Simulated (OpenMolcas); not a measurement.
**triplet H2O: a chain of runs**

Wanted: a single-point energy (UHF/3-21G), then the energy (CASSCF(2,2)/3-21G), then the energy (CASPT2(2,2)/3-21G), then a single-point energy (SC-NEVPT2(2,2)/3-21G), then a single-point energy (MRCI(2,2)/3-21G) of triplet H2O. 

The calculation is run with OpenMolcas 26.06.

**Experimental background.**

The water molecule has been measured as vapour, isolated in solid neon, and enclosed singly in $\mathrm{C_{60}}$, where the cage alters its properties.

Infrared absorption of solid $\mathrm{H_2O@C_{60}}$ at 5 K puts the bending fundamental $\nu_2$ at $1569.2\ \mathrm{cm^{-1}}$ for ortho and $1571.0\ \mathrm{cm^{-1}}$ for para water, and the symmetric stretch $\nu_1$ at $3573.2$ and $3573.7\ \mathrm{cm^{-1}}$ respectively [2]. The antisymmetric stretch $\nu_3$, an average of two rovibrational lines, is $3659.6\ \mathrm{cm^{-1}}$ [2]. Combination bands lie at $5205.2$ ($\nu_2+\nu_3$), $6716.6$ ($2\nu_2+\nu_3$, 10 K) and $7065.8\ \mathrm{cm^{-1}}$ ($\nu_1+\nu_3$) [2]. The overtones $2\nu_2$, $3105.5\ \mathrm{cm^{-1}}$ at 10 K, and $2\nu_1$, $7027.0\ \mathrm{cm^{-1}}$, are estimates from para lines less their rotational energy [2]. Relative to free water, the cage lowers the bend and its overtone by 1.6% and the other frequencies by about 2.4% [2]. In solid neon at 6.5 K, a water band in the bending region appears at $1595.9\ \mathrm{cm^{-1}}$ [3]. Anharmonicity places the fundamentals of free water below its harmonic wavenumbers, by roughly $180\ \mathrm{cm^{-1}}$ for the stretches and $50\ \mathrm{cm^{-1}}$ for the bend, and the cage shift is additional.

The caged molecule also absorbs at $110\ \mathrm{cm^{-1}}$ through quantised motion of its centre of mass [2]. Fitted ground-state rotational constants, which absorb translation–rotation coupling, are $A=24.15\pm0.17$, $B=15.3\pm0.8$ and $C=8.48\pm0.07\ \mathrm{cm^{-1}}$ [2]. The dipole moment is $0.50\pm0.05$ D from infrared intensities, against $0.51\pm0.05$ D from earlier dielectric measurements [2]. Both are about a quarter of the free-molecule value, a reduction ascribed to the opposing dipole induced in the cage [2].

For $\mathrm{H_2{}^{17}O}$ vapour at 0.1–0.3 Pa, Lamb-dip spectroscopy gives $216698971.73\pm0.02$ MHz for the $1_{11}\leftarrow0_{00}$ line of the $(200)\leftarrow(000)$ overtone, with hyperfine structure removed [4]. This is a single rovibrational line, not the band origin. The $^{17}\mathrm{O}$ quadrupole coupling constants in the excited (200) state are $\chi_{aa}=-8.86\pm0.09$ and $\chi_{bb}=-1.86\pm0.14$ MHz, with $3\sigma$ uncertainties [4].

Electron impact gives an appearance energy of $12.6\pm0.5$ eV for $\mathrm{H_2O^+}$, measured on residual water from a copper carboxylate sample [5]. Emission from excited $\mathrm{H_2O^+}$ in high bending levels begins at $15.8\pm0.3$ eV, compared with an earlier $15.0\pm0.5$ eV [1]; these are not lowest ionisation energies.

Dissociation to $\mathrm{OH}(A\,^2\Sigma^+)$ has an emission threshold of $9.4\pm0.3$ eV, just above the thermochemical minimum, while an earlier measurement gave $9.0\pm0.3$ eV [1]. The two agree within their uncertainties. Balmer-$\alpha$ emission from the hydrogen fragment starts at $17.74\pm0.3$ eV, and emission from $\mathrm{OH^+}(A\,^3\Pi)$ at about $23.0\pm0.3$ eV [1]. The latter exceeds its thermochemical minimum by more than 1 eV, so it is better read as an onset of detectable emission than as a reaction energy.

Sources

[1] "Diagnostics of collisions between electrons and water molecules in near-ultraviolet and visible wavelengths" (2019, arXiv:1909.08878)
[2] "Infrared spectroscopy of endohedral water in C$_{60}$" (2021, arXiv:2102.06389)
[3] "Separate silicate and carbonaceous solids formed from mixed atomic and molecular species diffusing in neon ice" (2020, arXiv:2002.10728)
[4] "Hyperfine-Resolved Near-Infrared Spectra of H217O" (2021, doi:10.1021/acs.jpca.1c05681)
[5] "Electron interaction with copper(II) carboxylate compounds" (2018, doi:10.3762/bjnano.9.38)

The runs below aren't set against these values.

**1. The system as given**

The species is H2O (3 atoms), meant as a triplet with charge 0. SMILES of the parent species: `O`. The coordinates come from a PBE0-D4/def2-TZVP relaxation. That shape belongs to the parent species and isn't relaxed for this state.

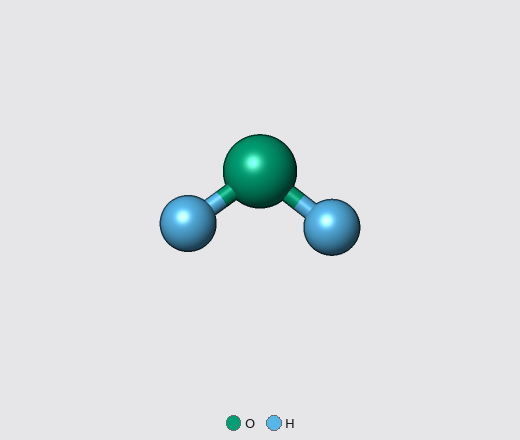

The structure, seen from a chosen angle (oxygen teal, hydrogen blue).

**2. The energy at UHF/3-21G (run 1)**

step1.inp reads:

```
&GATEWAY
BasLib=$CurrDir
Coord
3
angstrom
O       -0.302700       0.200200      -0.140600
H        0.466500       0.548400       0.315300
H       -0.163800      -0.748600      -0.174700
Basis=3-21G
Group=NoSym
&SEWARD
&SCF
UHF
Spin=3
Scramble=0.25
PrOrbitals=1 1
```

The basis set 3-21G is read from a file made from the Basis Set Exchange's data (not shown).

Started as:

```console
$ export MOLCAS_MEM=1860
$ pymolcas step1.inp > step1.log
```

What it wrote:

```text
--- Start Module: gateway ---
[...]
--- Stop Module: gateway /rc=_RC_ALL_IS_WELL_ ---
--- Start Module: seward ---
[...]
      Basis functions           13
--- Stop Module: seward /rc=_RC_ALL_IS_WELL_ ---
--- Start Module: scf ---
[...]
       Convergence after  19 Iterations
[...]
::    Total SCF energy                                -75.3185791940
[...]
      Total spin, S                                     1.0011500079
[...]
      Total electronic charge=   10.000000
      Total            charge=   -0.000000
[...]
      Dipole Moment (debye):
      Origin of the operator (angstrom)=   -0.2519    0.1666   -0.1170
                   X= -3.3431E-02               Y=  2.0784E-02               Z= -1.5681E-02           Total=  4.2374E-02
      Quadrupole Moment (debye*angstrom):
[...]
--- Stop Module: scf /rc=_RC_ALL_IS_WELL_ ---
[...]
```

It took 1.9 s on 1 thread of Arm Neoverse V1, shared host; peak memory 0.37 GiB.

**3. A single-point energy at CASSCF(2,2)/3-21G (run 2)**

step2.input reads:

```
&gateway
 baslib
 $CurrDir
 coord
 3
 angstrom
 O       -0.302700       0.200200      -0.140600
 H        0.466500       0.548400       0.315300
 H       -0.163800      -0.748600      -0.174700
 basis
 3-21G
 group
 NoSym

&seward

&rasscf
 fileorb
 $CurrDir/step1.UnaOrb
 spin
 3
 nactel
 2 0 0
 inactive
 4
 ras2
 2
 orblisting
 Nothing
```

The basis set 3-21G is read from a file made from the Basis Set Exchange's data (not shown).

Started as:

```console
$ export MOLCAS_MEM=1860
$ pymolcas step2.input > step2.log
```

What it wrote:

```text
--- Start Module: gateway ---
[...]
--- Stop Module: gateway /rc=_RC_ALL_IS_WELL_ ---
--- Start Module: seward ---
[...]
      Basis functions           13
--- Stop Module: seward /rc=_RC_ALL_IS_WELL_ ---
--- Start Module: rasscf ---
[...]
      Number of active orbitals                  2
[...]
      Spin quantum number                      1.0
[...]
      Active orbitals                            2
[...]
      Number of CSFs                             1
[...]
      Number of root(s) required                 1
[...]
      Convergence after  7 iterations
[...]
      printout of CI-coefficients larger than  0.05 for root  1
      energy=     -75.315818
      conf/sym  11     Coeff  Weight
             1  uu   1.00000 1.00000
      Natural orbitals and occupation numbers for root  1
      sym 1:   1.000000   1.000000
      ************************************************************************************************************************
      *                                                    Final results                                                     *
[...]
::    RASSCF root number  1 Total energy:    -75.31581772
[...]
      Total electronic charge=   10.000000
      Total            charge=   -0.000000
[...]
      Dipole Moment (debye):
      Origin of the operator (angstrom)=   -0.2519    0.1666   -0.1170
                   X= -2.3436E-02               Y=  1.4295E-02               Z= -1.1033E-02           Total=  2.9585E-02
      Quadrupole Moment (debye*angstrom):
[...]
--- Stop Module: rasscf /rc=_RC_ALL_IS_WELL_ ---
[...]
```

It took 1.7 s on 1 thread of Arm Neoverse V1, shared host; peak memory 0.37 GiB.

**4. The energy at CASPT2(2,2)/3-21G (run 3)**

step3.input reads:

```
&GATEWAY
 BASLIB=$CurrDir
 COORD
 3
 angstrom
 O       -0.302700       0.200200      -0.140600
 H        0.466500       0.548400       0.315300
 H       -0.163800      -0.748600      -0.174700
 BASIS=3-21G
 GROUP=NoSym

&SEWARD

&RASSCF
 FILEORB=$CurrDir/step2.RasOrb
 SPIN=3
 NACTEL=2 0 0
 INACTIVE=4
 RAS2=2
 ORBLISTING=Nothing

&CASPT2
 IMAGINARY=0.1
 FROZEN=1
```

The basis set 3-21G is read from a file made from the Basis Set Exchange's data (not shown).

Started as:

```console
$ export MOLCAS_MEM=1860
$ pymolcas step3.input > step3.log
```

What it wrote:

```text
--- Start Module: gateway ---
[...]
--- Stop Module: gateway /rc=_RC_ALL_IS_WELL_ ---
[...]
      Basis functions           13
[...]
--- Start Module: rasscf ---
[...]
      Number of active orbitals                  2
[...]
      Spin quantum number                      1.0
[...]
      Active orbitals                            2
[...]
      Number of CSFs                             1
[...]
      Number of root(s) required                 1
[...]
      Convergence after  4 iterations
[...]
      printout of CI-coefficients larger than  0.05 for root  1
      energy=     -75.315818
      conf/sym  11     Coeff  Weight
             1  uu   1.00000 1.00000
      Natural orbitals and occupation numbers for root  1
      sym 1:   1.000000   1.000000
      ************************************************************************************************************************
      *                                                    Final results                                                     *
[...]
::    RASSCF root number  1 Total energy:    -75.31581772
[...]
      Total electronic charge=   10.000000
      Total            charge=   -0.000000
[...]
      Dipole Moment (debye):
      Origin of the operator (angstrom)=   -0.2519    0.1666   -0.1170
                   X= -2.3457E-02               Y=  1.4257E-02               Z= -1.1045E-02           Total=  2.9588E-02
      Quadrupole Moment (debye*angstrom):
[...]
--- Stop Module: rasscf /rc=_RC_ALL_IS_WELL_ ---
--- Start Module: caspt2 ---
[...]
      E2 (Variational):          -0.0993973809
      Total energy:             -75.4152151058
[...]
      Reference weight:           0.97542
[...]
::    CASPT2 Root  1     Total energy:    -75.41521511
[...]
--- Stop Module: caspt2 /rc=_RC_ALL_IS_WELL_ ---
[...]
```

It took 1.8 s on 1 thread of Arm Neoverse V1, shared host; peak memory 0.37 GiB.

**5. A single-point energy at SC-NEVPT2(2,2)/3-21G (run 4)**

step4.input reads:

```
>>> EXPORT MOLCAS_PRINT=2
&GATEWAY
BASLIB=$CurrDir
COORD
3
angstrom
O       -0.302700       0.200200      -0.140600
H        0.466500       0.548400       0.315300
H       -0.163800      -0.748600      -0.174700
BASIS=3-21G
GROUP=NoSym
&SEWARD
&RASSCF
FILEORB=$CurrDir/step2.RasOrb
SPIN=3
NACTEL=2 0 0
INACTIVE=4
RAS2=2
ORBLISTING=Nothing
&CASPT2
SC-NEVPT2
FROZEN=1
```

The basis set 3-21G is read from a file made from the Basis Set Exchange's data (not shown).

Started as:

```console
$ export MOLCAS_MEM=1860
$ pymolcas step4.input > step4.log
```

What it wrote:

```text
--- Start Module: gateway ---

                                              &GATEWAY

                       available to each process: 1.9 GB of memory, 1 thread

 Basis Set     1 Label: O.3-21G
 Basis set is read from library:.
 basistype.tbl is not found

 Basis Set     2 Label: H.3-21G
 Basis set is read from library:.
 basistype.tbl is not found

++    Symmetry information:
      ---------------------

                    Character Table for C1

[... 205 lines left out ...]
      Note: transformation to natural orbitals
[... 7 lines left out ...]
      Natural orbitals and occupation numbers for root  1
[... 20 lines left out ...]
      Final state energy(ies):
[... 60 lines left out ...]
      Natural orbitals for root   1 are written to the RASORB.1 file
[... 75 lines left out ...]
 Compute H0 matrices for state    1
[... 14 lines left out ...]
--- Stop Module: caspt2 /rc=-6 ---

.########################.
.# Non-zero return code #.
.########################.

    Timing: Wall=1.51 User=1.14 System=0.37
```

It took 1.8 s on 1 thread of Arm Neoverse V1, shared host; peak memory 0.37 GiB.

The program stopped with an error.

**6. The energy at MRCI(2,2)/3-21G (run 5)**

step5.inp reads:

```
* H2O MRCI
>>> EXPORT MOLCAS_PRINT=2

&gateway
 baslib = $CurrDir
 coord
 3
 angstrom
 O       -0.302700       0.200200      -0.140600
 H        0.466500       0.548400       0.315300
 H       -0.163800      -0.748600      -0.174700
 basis = 3-21G
 group = NoSym

&seward

&rasscf
 fileorb = $CurrDir/step2.RasOrb
 spin = 3
 nactel = 2 0 0
 inactive = 4
 ras2 = 2
 orblisting = Nothing

&motra
 lumorb
 frozen = 1

&guga
 electrons = 8
 spin = 3
 inactive = 3
 active = 2
 ciall = 1

&mrci
 sdci
```

The basis set 3-21G is read from a file made from the Basis Set Exchange's data (not shown).

Started as:

```console
$ export MOLCAS_MEM=1860
$ pymolcas step5.inp > step5.log
```

What it wrote:

```text
--- Start Module: gateway ---
[...]
--- Stop Module: gateway /rc=_RC_ALL_IS_WELL_ ---
[...]
      Basis functions           13
[...]
      Number of active orbitals                  2
[...]
      Spin quantum number                      1.0
[...]
      Active orbitals                            2
[...]
      Number of CSFs                             1
[...]
      Number of root(s) required                 1
[...]
      Convergence after  4 iterations
[...]
      printout of CI-coefficients larger than  0.05 for root  1
      energy=     -75.315818
      conf/sym  11     Coeff  Weight
             1  uu   1.00000 1.00000
      Natural orbitals and occupation numbers for root  1
      sym 1:   1.000000   1.000000
      ************************************************************************************************************************
      *                                                    Final results                                                     *
[...]
::    RASSCF root number  1 Total energy:    -75.31581772
[...]
      Dipole Moment (debye):
      Origin of the operator (angstrom)=   -0.2519    0.1666   -0.1170
                   X= -2.3457E-02               Y=  1.4257E-02               Z= -1.1045E-02           Total=  2.9588E-02
      Quadrupole Moment (debye*angstrom):
[...]
--- Start Module: guga ---
[...]
--- Stop Module: guga /rc=_RC_ALL_IS_WELL_ ---
--- Start Module: mrci ---
[...]
       (But an ACPF correction will be computed)
       USE THE DEFAULT ACPF G-VALUE GFAC=  0.25000000000000000
[...]
                      CI ENERGY:   -75.42237714
[...]
                ACPF CORRECTION:    -0.00265454
[...]
      Total electronic charge=   10.000000
      Total            charge=   -0.000000
[...]
     ACPF CORRECTION:     -0.00265454
[...]
  CI State   1     Total energy:    -75.42237714     QDav:     -0.00356902     QACPF:     -0.00265454
[...]
```

It took 1.9 s on 1 thread of Arm Neoverse V1, shared host; peak memory 0.37 GiB.

**7. What came out**

```
                                                quantity                value
                          run 1, UHF/3-21G: total energy         -75.31858 Eh
                         run 1, UHF/3-21G: dipole moment               0.04 D
    run 1, UHF/3-21G: HOMO energy (highest over α and β)             -3.49 eV
     run 1, UHF/3-21G: LUMO energy (lowest over α and β)              1.74 eV
                                  run 1, UHF/3-21G: ⟨S²⟩                2.003
                  run 2, CASSCF(2,2)/3-21G: total energy         -75.31582 Eh
run 2, CASSCF(2,2)/3-21G: dipole moment (CASSCF density)               0.03 D
                  run 3, CASPT2(2,2)/3-21G: total energy         -75.41522 Eh
run 3, CASPT2(2,2)/3-21G: dipole moment (CASSCF density)               0.03 D
                    run 5, MRCI(2,2)/3-21G: total energy         -75.42238 Eh
  run 5, MRCI(2,2)/3-21G: dipole moment (CASSCF density)               0.03 D
                             run 4, SC-NEVPT2(2,2)/3-21G  no result (crashed)
```

Mulliken charges (run 1, UHF/3-21G) run from -0.08 on O1 to +0.04 on H3. Mulliken charges (run 2, CASSCF(2,2)/3-21G) run from -0.09 on O1 to +0.04 on H3. Mulliken charges (run 3, CASPT2(2,2)/3-21G) of the CASSCF density run from -0.09 on O1 to +0.04 on H3; they depend strongly on the basis. 1 of the 5 runs did not end normally.
